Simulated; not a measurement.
# V_Sr-H in SrO (Fm-3m), charge 0, part 2 of 2

One charge state (0) of a complex in SrO (Fm-3m), run in a cell of 54 host atoms with 1 Sr taken out and 1 H put in.

Plane-wave PAW DFT, r2SCAN; relaxation and single points of a defect supercell.

So far. Step 2 (Relaxation, r2SCAN): After 100 cycles the residual stands at 0.33, against 1.0 at cycle 51 and a least value of 0.075. The cap of 100 cycles in the input ended the loop.

### Step 3. Geometry

Level of this step: plane-wave PAW DFT, r2SCAN; relaxation of all atoms of a defect supercell; PAW set soft_1.

Random displacements of about 0.05 Å break the site symmetry at the start, so that the relaxation can reach a distorted minimum if there is one. Forces are taken at one point at (¼, ¼, ¼). The electron count is odd, so at least one spin is unpaired; this run locks the moment at 1 μB.

Run again with a Fermi–Dirac width of 0.01 eV in place of fixed occupations.

q0_M1.relax_smeared/input.yaml

```yaml
crystal:
  lattice:
    - [0.0, 2.58013597, 2.58013597]
    - [2.58013597, 0.0, 2.58013597]
    - [2.58013597, 2.58013597, 0.0]
  atoms:
    - { symbol: Sr, position: [0.5, 0.5, 0.5] }
    - { symbol: O, position: [0.0, 0.0, 0.0] }
  supercell: [3, 3, 3]
  defects:
    - { vacancy: 26 }
    - { interstitial: { symbol: H, position: [0.602162, 0.397838, 0.602162] } }
basis:
  ecutwfc: 500
  xc_grid: 2
hamiltonian:
  xc: r2scan
  pseudopotentials: { kind: paw, paw: { folder: soft_1 } }
kpoints:
  mp_grid: { grid: [1, 1, 1], shift: [0.25, 0.25, 0.25] }
magnetization:
  spin_polarized: true
  initial_magnetization: 1
  spin_locking: { lock_magnetization: hard }
scf:
  occupations: { method: fermi_dirac, width: 0.01 }
  max_iter: 100
output:
  forces: true
  charged_corrections:
    epsilon: 3.86
    static_epsilon: 21.43
    defect_position: [0.5, 0.5, 0.5]
relax:
  f_tol: 0.02
  max_steps: 80
  random_displacement: { amplitude: 0.05, seed: 5208 }
checkpoint:
  write: "../q0_M1.relax_smeared.run"
  compress: false
  write_wavefunctions: true
  write_every: 100000
```

Run with:

```sh
$ dft run input.yaml --threads 8 --pin off --max-ram 15073MiB --backend cpu --events-out ev --progress --plain --runs-dir out
```

Numbers of over 12 decimals in the logs are rounded to 6 here.

Log:

```text
[...]
Crystal: 54 atoms, lattice volume = 927.516 Å³
Basis set: ecut = 500 eV, 23505 PW (Γ), exchange–correlation on 160×160×160 points (8 copies of the dense FFT grid, shifted against one another)
Bands: 266, of which v1, the nominal top of the filled ones, is band 212 counted from 1 (211 counted from 0)
Symmetry: 1 space group operations
k-points: 1
[...]
Starting moments: Σ|m| = 1 μB on 54 of 54 sites
[...]
SCF iter   1: F=—  HF=-107888.491110 eV  |F-HF|=—  |Δ(HF+E_count)|=         —  Δρ=4.01e-2 (↑3.68e-2 ↓4.01e-2)  dr2=5.31e1  dr2_τ=5.25e-1  dr2_m=2.31e-1  M=1.000 μB ∫|m|=1.100 μB  β_m=1.20  ethr=3.10e-3  ⟨swp⟩=11.0  Hψ=3206  notcnv=0  defer=29
[...]
SCF iter  25: F=-107884.581829 eV  HF=-107884.581829 eV  |F-HF|=5.26e-8  |Δ(HF+E_count)|=   1.19e-8  Δρ=2.19e-6 (↑5.38e-7 ↓2.19e-6)  dr2=7.46e-8  dr2_τ=1.19e-9  dr2_m=9.39e-9  M=1.000 μB ∫|m|=1.209 μB  ethr=2.38e-10  ⟨swp⟩=2.0  Hψ=784  notcnv=0
SCF 1 converged in 25 iterations: F = -107884.581829 eV  dr2 = 7.46e-8
[...]
relax step   1: F+E_penalty+E_count = -107884.58182913 eV  Δ(F+E_penalty+E_count) = +0.000e0 eV  max|allowed force component| = 2.054e0 eV/Å  Δτ_max = 0.0000 Å  (25 SCF iters, dr2 threshold 1.00e-5 eV, accepted)
[... the SCF cycles and remarks between the steps are left out from here to the last step ...]
relax step   2: F+E_penalty+E_count = -107885.60677251 eV  Δ(F+E_penalty+E_count) = -1.025e0 eV  max|allowed force component| = 1.098e0 eV/Å  Δτ_max = 0.1949 Å  (14 SCF iters, dr2 threshold 1.00e-4 eV, accepted)
relax step   3: F+E_penalty+E_count = -107885.82999256 eV  Δ(F+E_penalty+E_count) = -2.232e-1 eV  max|allowed force component| = 1.251e-1 eV/Å  Δτ_max = 0.0800 Å  (13 SCF iters, dr2 threshold 7.53e-5 eV, accepted)
relax step   4: F+E_penalty+E_count = -107885.84010935 eV  Δ(F+E_penalty+E_count) = -1.012e-2 eV  max|allowed force component| = 6.958e-2 eV/Å  Δτ_max = 0.0298 Å  (15 SCF iters, dr2 threshold 9.78e-7 eV, accepted)
relax step   5: F+E_penalty+E_count = -107885.84224986 eV  Δ(F+E_penalty+E_count) = -2.141e-3 eV  max|allowed force component| = 2.446e-2 eV/Å  Δτ_max = 0.0241 Å  (15 SCF iters, accepted)
relax step   6: F+E_penalty+E_count = -107885.84231414 eV  Δ(F+E_penalty+E_count) = -6.428e-5 eV  max|allowed force component| = 2.293e-2 eV/Å  Δτ_max = 0.0055 Å  (13 SCF iters, accepted)
SCF iter   1: F=—  HF=-107885.840505 eV  |F-HF|=—  |Δ(HF+E_count)|=         —  Δρ=1.33e-4 (↑8.72e-5 ↓1.33e-4)  dr2=3.87e-4  dr2_τ=6.19e-4  dr2_m=1.50e-5  M=1.000 μB ∫|m|=1.238 μB  β_m=1.20  ethr=1.85e-6  ⟨swp⟩=5.0  Hψ=1264  notcnv=0  defer=94
[...]
SCF iter  12: F=-107885.842557 eV  HF=-107885.842557 eV  |F-HF|=9.02e-10  |Δ(HF+E_count)|=   2.74e-9  Δρ=5.27e-7 (↑3.04e-7 ↓5.27e-7)  dr2=4.84e-9  dr2_τ=9.17e-11  dr2_m=4.23e-10  M=1.000 μB ∫|m|=1.238 μB  ethr=2.61e-12  ⟨swp⟩=3.0  Hψ=1077  notcnv=0
SCF 7 converged in 12 iterations: F = -107885.842557 eV  dr2 = 4.84e-9
relax step   7: F+E_penalty+E_count = -107885.84255747 eV  Δ(F+E_penalty+E_count) = -2.433e-4 eV  max|allowed force component| = 1.911e-3 eV/Å  Δτ_max = 0.0035 Å  (12 SCF iters, accepted)
NSCF: frozen V_eff on 1 k-points
the band table was solved once a step of the walk had ended and its energy, with any forces and stress, was formed, with the checks that follow a solve (2539 applications of the Hamiltonian). They found nothing against the state; [...]
iter 1 solved again at ethr=1.17e-12 eV; its pass at ethr=3.10e-3 eV (dr2=4.93e-9 eV) is discarded
[...]
SCF iter   2: F=-107885.842557 eV  HF=-107885.842557 eV  |F-HF|=8.59e-10  |Δ(HF+E_count)|=  2.62e-10  Δρ=2.53e-7 (↑2.30e-7 ↓2.53e-7)  dr2=1.48e-9  dr2_τ=3.51e-11  dr2_m=7.30e-11  M=1.000 μB ∫|m|=1.238 μB  ethr=1.16e-12  ⟨swp⟩=2.5  Hψ=938  notcnv=0
SCF 8 converged in 2 iterations: F = -107885.842557 eV  dr2 = 1.48e-9
[...]
SCF converged after 2 iterations
Stability not checked: this state was not tested for a lower state beside it, because the mixer in use, unlike msr1, does not test its closes by its own steps (another_mixer; see scf.mixing.algorithm and scf.lower_state_search)
Magnetization: 1.0000 μB (212.0000 up, 211.0000 down)
Absolute magnetization: 1.2364 μB (∫|ρ↑−ρ↓|, with the PAW one-centre terms)
[...]
Per-site moments (μB) at R_I (Å): [(-0.000246733, 1.062619), (0.146065, 1.041118), (-0.000303279, 1.063660), [... 51 left out ...]
Free energy (F): -107885.842557 eV
[...]
Internal energy: -107885.841359 eV  (E = F + TS)
E sigma→0 (E₀):  -107885.841958 eV
Entropy (-TS):   -0.001199 eV (-0.022 meV/atom)
Fermi energy:    7.169694 (↑ 9.295709, ↓ 7.169686) eV
[...]
--- Forces (eV/Å), atoms counted from 1 ---
  atom   1  Sr    -0.00020531    -0.00056849    -0.00017587
  atom   2  O     -0.00019023     0.00019723    -0.00001486
  [... 6 atoms left out ...]
  atom   9  Sr    -0.00003133    -0.00004725    -0.00040707
  [... 1 atom left out ...]
  atom  11  Sr     0.00022077     0.00005536     0.00134799
  [... 3 atoms left out ...]
  atom  15  Sr     0.00012698    -0.00011860    -0.00009287
  [... 13 atoms left out ...]
  atom  29  O     -0.00011696     0.00031530    -0.00005387
  [... 3 atoms left out ...]
  atom  33  O      0.00004977     0.00087033    -0.00017501
  [... 1 atom left out ...]
  atom  35  O     -0.00022067     0.00055608     0.00005194
  [... 9 atoms left out ...]
  atom  45  O      0.00118737    -0.00032581    -0.00051225
  [... 1 atom left out ...]
  atom  47  O     -0.00036362    -0.00063351    -0.00040729
  [... 3 atoms left out ...]
  atom  51  O      0.00041732    -0.00015981    -0.00113067
  [... 2 atoms left out ...]
  atom  54  H      0.00096057     0.00024420     0.00012320
  max |Σ_I F_I| component: 9.91e-3 eV/Å
--- Band table (eV) ---
[...]
--- Relaxed structure (7 steps of the walk, 7 accepted, 0 SCFs on fresh bases) ---
  F+E_penalty+E_count = -107885.84255747 eV   max|allowed force component| = 1.911e-3 eV/Å
  atoms:
    - { symbol: Sr, position: [0.167179, 0.166016, 0.166831] }
    - { symbol: O, position: [-0.004852, 0.005377, -0.005214] }
    [... 6 atoms left out ...]
    - { symbol: Sr, position: [0.175572, 0.501355, 0.498747] }
    [... 1 atom left out ...]
    - { symbol: Sr, position: [0.172494, 0.499310, 0.829381] }
    [... 3 atoms left out ...]
    - { symbol: Sr, position: [0.175800, 0.824696, 0.498896] }
    [... 13 atoms left out ...]
    - { symbol: O, position: [0.322238, 0.318946, 0.681222] }
    [... 3 atoms left out ...]
    - { symbol: O, position: [0.319940, 0.680598, 0.319577] }
    [... 1 atom left out ...]
    - { symbol: O, position: [0.322250, 0.678246, 0.681393] }
    [... 9 atoms left out ...]
    - { symbol: O, position: [0.681606, 0.318926, 0.321869] }
    [... 1 atom left out ...]
    - { symbol: O, position: [0.663577, 0.336963, 0.663215] }
    [... 3 atoms left out ...]
    - { symbol: O, position: [0.681780, 0.678250, 0.321882] }
    [... 2 atoms left out ...]
    - { symbol: H, position: [0.600928, 0.399494, 0.600517] }
```

It took 4.1 min on 8 threads of Arm Neoverse V2, shared host; peak memory 3.8 GiB; 32 min of CPU time.

Step by step:

```tsv
step	energy less that of the first step (eV)	largest force component (eV/Å)
1	0.0000	2.0544
2	-1.0249	1.0977
3	-1.2482	0.1251
4	-1.2583	0.0696
5	-1.2604	0.0245
6	-1.2605	0.0229
7	-1.2607	0.0019
```

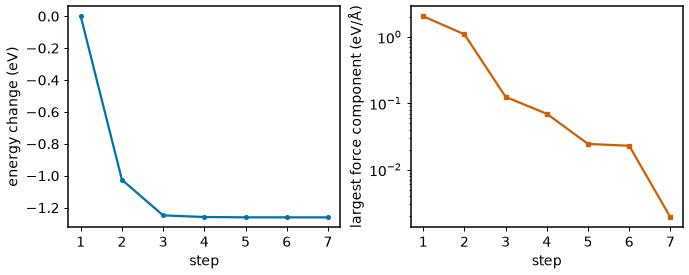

Energy and largest force along the relaxation.

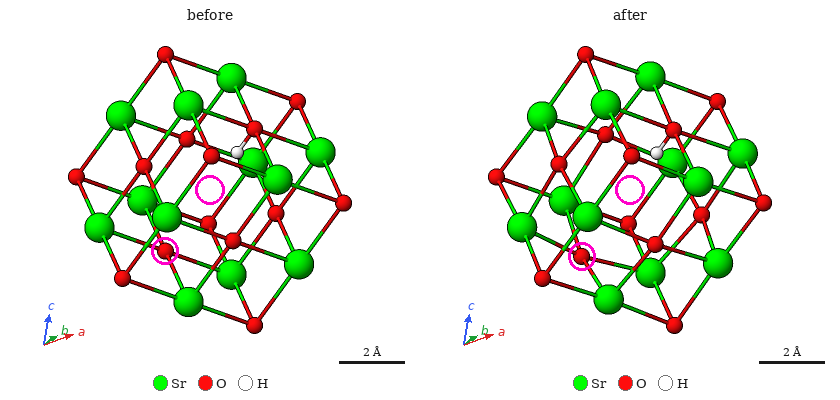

Before and after: the atoms that start within 5 Å of the centre. O33, which moves most, is ringed if it is among them. A ring with no atom in it marks the empty centre.

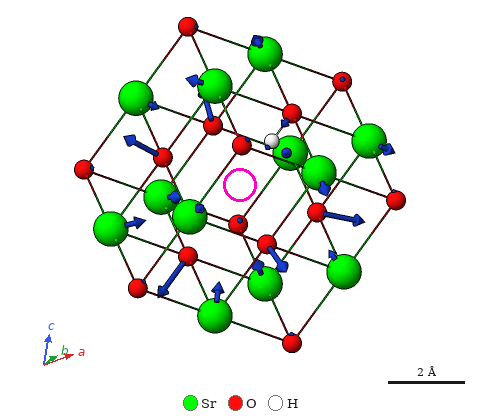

Displacements in the relaxation from the typed sites near the centre, exaggerated, the mean shift taken out; the longest in the cell stands for 0.21 Å. A ring marks the centre wherever it is empty.

The atoms that moved most (Å, from the sites as typed, ahead of the random displacement, the mean shift of all atoms taken out):

```tsv
atom	dx	dy	dz	length
O33	0.000	-0.209	0.000	0.209
O51	0.000	0.030	0.203	0.205
O35	0.202	0.029	0.000	0.205
O45	-0.201	0.028	0.000	0.203
O29	0.000	0.028	-0.201	0.203
Sr30	0.000	0.063	-0.077	0.099
Sr15	-0.077	0.063	0.000	0.099
Sr25	0.076	0.061	0.000	0.097
```

The largest force component ends at 0.0019 eV/Å, within the tolerance of 0.02 eV/Å. The energy fell by 1.26 eV, counted from the randomly displaced start.

Neighbours of the ideal centre at the end:

```tsv
atom	distance (Å)
H54	1.559
O47	2.530
O29	2.778
O45	2.781
O35	2.784
O51	2.787
O33	2.790
Sr9	3.551
Sr15	3.552
Sr25	3.553
Sr30	3.554
Sr21	3.592
Sr11	3.595
Sr42	3.599
Sr32	3.601
```

Neighbours of the added atoms: H54: O47 0.97, Sr38 2.85, Sr23 2.85 Å.

### Step 4. Single point

The relaxed structure is kept and the sampling changed to a 2×2×2 shifted mesh. This run also reports how far each state near the gap is spread, and the spin density at the nuclei.

The sampling is now a 2×2×2 shifted mesh.

q0_M1.point/input.yaml

```yaml
crystal:
  checkpoint: "../q0_M1.relax_smeared.run"
  host: checkpoint
basis:
  ecutwfc: 500
  xc_grid: 2
hamiltonian:
  xc: r2scan
  pseudopotentials: { kind: paw, paw: { folder: soft_1 } }
kpoints:
  mp_grid: { grid: [2, 2, 2], shift: [0.5, 0.5, 0.5] }
magnetization:
  spin_polarized: true
  initial_magnetization: 1
  spin_locking: { lock_magnetization: hard }
scf:
  occupations: { method: fermi_dirac, width: 0.01 }
  max_iter: 100
output:
  forces: true
  eigenvalues: true
  charged_corrections:
    epsilon: 3.86
    static_epsilon: 21.43
    defect_position: [0.5, 0.5, 0.5]
  eigenstates: { localisation: true }
  populations: true
  efg: {}
checkpoint:
  read: "../q0_M1.relax_smeared.run"
  write: "../q0_M1.point.run"
  compress: false
  write_wavefunctions: false
  write_every: 100000
```

Log:

```text
[...]
crystal.checkpoint: the structure is that of <dir>, a `relax` run, at its step 7: its result, under r2scan at a charge of 0 e; 54 atoms read, 0 with a starting moment; crystal.structure_sha256 for this input is
Sr: output.efg is read without spin–orbit coupling, which moves field gradients at and beside such atoms by some per cent and up to a factor of two; PAW files take it under magnetization.noncollinear and magnetization.spin_orbit
[...]
Crystal: 54 atoms, lattice volume = 927.516 Å³
Basis set: ecut = 500 eV, 23505 PW (Γ), exchange–correlation on 160×160×160 points (8 copies of the dense FFT grid, shifted against one another)
Bands: 266, of which v1, the nominal top of the filled ones, is band 212 counted from 1 (211 counted from 0)
Symmetry: 1 space group operations
[...]
k-points: 4 of 8 (time reversal used)
[...]
Stability of the state it starts from, as read at its close in the collinear treatment: not read, because the mixer in use, unlike msr1, does not test its closes by its own steps (another_mixer); its run was given moments
Starting moments: Σ|m| = 1 μB on 54 of 54 sites; this step starts from the density that it was given
[...]
SCF iter  15: F=-107885.976729 eV  HF=-107885.976729 eV  |F-HF|=1.75e-10  |Δ(HF+E_count)|=   5.41e-9  Δρ=4.68e-7 (↑2.75e-7 ↓4.68e-7)  dr2=3.73e-9  dr2_τ=6.81e-11  dr2_m=3.48e-10  M=1.000 μB ∫|m|=1.214 μB  ethr=2.62e-12  ⟨swp⟩=3.0  Hψ=4125  notcnv=0
SCF 1 converged in 15 iterations: F = -107885.976729 eV  dr2 = 3.73e-9
[...]
this state was not tested for a lower state beside it, because the mixer in use, unlike msr1, does not test its closes by its own steps (another_mixer; see scf.mixing.algorithm and scf.lower_state_search)
SCF converged after 15 iterations
Magnetization: 1.0000 μB (212.0000 up, 211.0000 down)
Absolute magnetization: 1.2126 μB (∫|ρ↑−ρ↓|, with the PAW one-centre terms)
[...]
Per-site moments (μB) at R_I (Å): [(-0.000239447, 1.062619), (0.136077, 1.041118), (-0.000231497, 1.063660), [... 51 left out ...]
Free energy (F): -107885.976729 eV
[...]
Internal energy: -107885.973440 eV  (E = F + TS)
E sigma→0 (E₀):  -107885.975084 eV
Entropy (-TS):   -0.003289 eV (-0.061 meV/atom)
Fermi energy:    7.129417 (↑ 9.179619, ↓ 7.129411) eV
[...]
--- Forces (eV/Å), atoms counted from 1 ---
  atom   1  Sr     0.00168178    -0.00910233     0.00170638
  atom   2  O      0.00451493     0.01333176     0.00472878
  [... 6 atoms left out ...]
  atom   9  Sr    -0.00026977     0.00143971    -0.02984214
  [... 5 atoms left out ...]
  atom  15  Sr     0.03373398    -0.00711953     0.00131174
  [... 9 atoms left out ...]
  atom  25  Sr    -0.03042386     0.00147641    -0.00031260
  [... 3 atoms left out ...]
  atom  29  O     -0.01633087    -0.00352485     0.02246489
  [... 3 atoms left out ...]
  atom  33  O     -0.00011478     0.01108436    -0.00037363
  [... 1 atom left out ...]
  atom  35  O     -0.02726782    -0.00543533     0.01540026
  [... 9 atoms left out ...]
  atom  45  O      0.02371186    -0.00417538    -0.01670850
  [... 1 atom left out ...]
  atom  47  O     -0.00093268     0.00482987    -0.00099996
  [... 3 atoms left out ...]
  atom  51  O      0.01575105    -0.00614484    -0.02816790
  [... 2 atoms left out ...]
  atom  54  H      0.00162328    -0.00675183     0.00080835
  max |Σ_I F_I| component: 1.02e-2 eV/Å
--- PAW observables at the nuclei: V_zz in 10²¹ V/m², potentials from the cell's mean, atoms counted from 1 ---
  [... 16 lines on atoms farther from the defect left out ...]
  atom   9  Sr V_zz =    +2.386283   η = 0.5183   by run symmetry: allowed
            electrostatic potential = -5510.781410 V   contact ρ = 414135.593580 e/Å³   contact ρ_s (e/Å³): all electrons -0.059530, valence -0.057434
  [... 10 lines on atoms farther from the defect left out ...]
  atom  15  Sr V_zz =    +2.374814   η = 0.5361   by run symmetry: allowed
[...]
atom  25  Sr V_zz =    +2.388178   η = 0.5183   by run symmetry: allowed
[...]
atom  29  O  V_zz =    +4.320862   η = 0.0071   by run symmetry: allowed
[...]
atom  33  O  V_zz =    -0.233975   η = 0.8331   by run symmetry: allowed
[...]
atom  35  O  V_zz =    +4.297429   η = 0.0138   by run symmetry: allowed
[...]
atom  45  O  V_zz =    +4.314590   η = 0.0071   by run symmetry: allowed
[...]
atom  47  O  V_zz =   +13.797121   η = 0.0026   by run symmetry: allowed
[...]
atom  51  O  V_zz =    +4.294127   η = 0.0136   by run symmetry: allowed
[...]
atom  54  H  V_zz =    +4.263312   η = 0.0001   by run symmetry: allowed
[...]
--- Band table (eV; the first three rows and the last of 8) ---
[...]
[... further k-points left out ...]
--- Löwdin populations: 54 sites ---
  site symbol       q [e]    m [muB]
     0     Sr      8.3317    -0.0003
     1      O      7.3143     0.1429
  [... 6 atoms left out ...]
     8     Sr      8.3242    -0.0016
  [... 5 atoms left out ...]
    14     Sr      8.3241    -0.0016
  [... 9 atoms left out ...]
    24     Sr      8.3242    -0.0016
  [... 3 atoms left out ...]
    28      O      7.2870     0.1852
  [... 3 atoms left out ...]
    32      O      7.3670     0.0350
  [... 1 atom left out ...]
    34      O      7.2874     0.1847
  [... 9 atoms left out ...]
    44      O      7.2872     0.1850
  [... 1 atom left out ...]
    46      O      7.0763    -0.0005
  [... 3 atoms left out ...]
    50      O      7.2875     0.1845
  [... 2 atoms left out ...]
    53      H      0.6408    -0.0020
  spilling = 0.017851 (of n_electrons = 423.000000)
```

Run time: 3.2 min. Hardware: 8 threads; peak memory 10 GiB; 21 min of CPU time.

Under r2SCAN at a 2×2×2 shifted mesh the largest force component on this structure is 0.04 eV/Å.

From eigenstates.tsv, first k-point; energies on the run's zero. The participation number counts the atoms that a state is spread over, of 54; bands count from 0.

```tsv
spin	band	energy (eV)	occupation	participation	largest share on	share
down	205	6.956	1.00	20.9	O39	0.08
down	206	6.993	1.00	18.8	O39	0.08
down	207	7.004	1.00	16.9	O33	0.13
down	208	7.038	1.00	21.5	O33	0.10
down	209	7.040	1.00	21.5	O27	0.08
down	210	7.114	0.83	8.3	O33	0.30
down	211	7.191	0.00	9.0	O35	0.15
down	212	11.534	0.00	46.1	Sr1	0.04
down	213	11.554	0.00	47.1	Sr11	0.03
down	214	11.575	0.00	46.9	Sr34	0.03
down	215	11.859	0.00	32.9	H54	0.12
up	206	6.933	1.00	19.1	O24	0.09
up	207	6.936	1.00	20.5	O27	0.10
up	208	6.950	1.00	21.2	O33	0.11
up	209	6.963	1.00	8.3	O33	0.31
up	210	7.033	1.00	16.5	O27	0.09
up	211	7.040	1.00	24.4	O27	0.06
up	212	11.534	0.00	46.1	Sr1	0.04
up	213	11.554	0.00	47.1	Sr11	0.03
up	214	11.575	0.00	47.0	Sr34	0.03
up	215	11.837	0.00	31.0	H54	0.12
up	216	12.051	0.00	44.6	Sr40	0.05
```

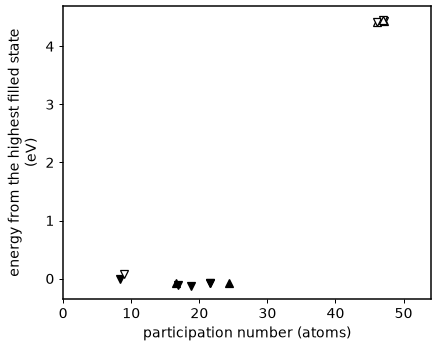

States next to the filling edge at the first k-point: energy against spread. Filled marks are occupied, open marks empty; triangles up and down are the spins.

Löwdin populations of the atoms near the centre, and their excess over far atoms of the same element, which can also hold differences between inequivalent host sites (the log counts sites from 0):

```tsv
atom	distance from the centre (Å)	electrons	excess
H54	1.56	0.641	-
O47	2.53	7.076	-0.287
O29	2.78	7.287	-0.076
O45	2.78	7.287	-0.076
O35	2.78	7.287	-0.076
O51	2.79	7.287	-0.076
O33	2.79	7.367	0.004
Sr9	3.55	8.324	-0.004
```

The largest moments in the atoms' spheres: O29 0.17, O45 0.17, O35 0.17, O51 0.17, O2 0.14, O33 0.03 μB.

Contact couplings A = (2/3) μ0 ge μB gN μN ρs / (2S h), for each element's most abundant magnetic isotope:

```tsv
atom	isotope	distance from the centre (Å)	contact spin density (e/Å³)	A (MHz)
O29	17O	2.78	0.158	-14.2
O45	17O	2.78	0.158	-14.2
O35	17O	2.78	0.157	-14.1
O51	17O	2.79	0.157	-14.1
O2	17O	7.66	0.128	-11.5
Sr21	87Sr	3.59	-0.118	3.4
Sr32	87Sr	3.60	-0.118	3.4
Sr11	87Sr	3.60	-0.107	3.1
Sr42	87Sr	3.60	-0.107	3.1
O24	17O	5.77	0.0252	-2.3
```

From the caveats of place-levels on the r2SCAN run of this state at a 2×2×2 shifted mesh, each cut to its opening words:

- charge 0 (1 μB): its alignment with the host at atomic sites is doubtful: the cell is too small to show whether the defect's potential has decayed: take a larger one
- charge 0 (1 μB): flagged: stability check not made

### Step 5. Results

| Item | Value |
| --- | --- |
| charge | 0 |
| total moment | 1.00 μB, locked in the input |
| energy gained in the first finished relaxation of this state as set up | 1.26 eV, from the start as set up |
| largest displacement from the places given at the start | 0.21 Å |
| atoms nearest to the centre | H 1.56, O 2.53, O 2.78, O 2.78, O 2.78, O 2.79, O 2.79 Å |
| states at the filling edge | filled in part |
| largest moment in an atom's sphere | 0.17 μB on O29; 3 others come within a tenth of that |

What this shows: At charge 0 the cell relaxes by 1.26 eV from its start (a figure that depends in part on that start) in its first finished relaxation; after the last one (r2SCAN) atoms stand up to 0.21 Å from the places given at the start. place-levels (r2SCAN) holds charge 0 at 1 μB, and puts (+1/0) at 0.00 eV (with band filling) and (0/−1) at 0.18 eV above the valence top, with a gap of 3.80 eV. The energy fell by 1.261 eV from the randomly displaced start; against the sites as typed, O33 ends farthest off, by 0.21 Å, once the mean shift is taken out. Under r2SCAN at a 2×2×2 shifted mesh, some levels at the filling edge are filled in part, under a smearing of 0.01 eV. Fixed occupations did not converge here, and a width of 0.01 eV did. What this leaves open: r2SCAN makes the gap too small and tends to spread out bound carriers.

[Logs are printed without paths, hosts, clocks, repeated set-up lines and the standing remarks that a program may print on its own settings, such as how far it seeks lower states.]

[Hosts, paths, dates, database ids (printed as entryN), source tags and the programs' standing remarks are cut or masked in the printed files.]

[A defect's name tells the site on which it was built; relaxed atoms can leave that site.]

[For some hosts the program warned that the k-mesh of the response run may be too coarse for force constants and the static dielectric constant; such warnings are not shown here.]
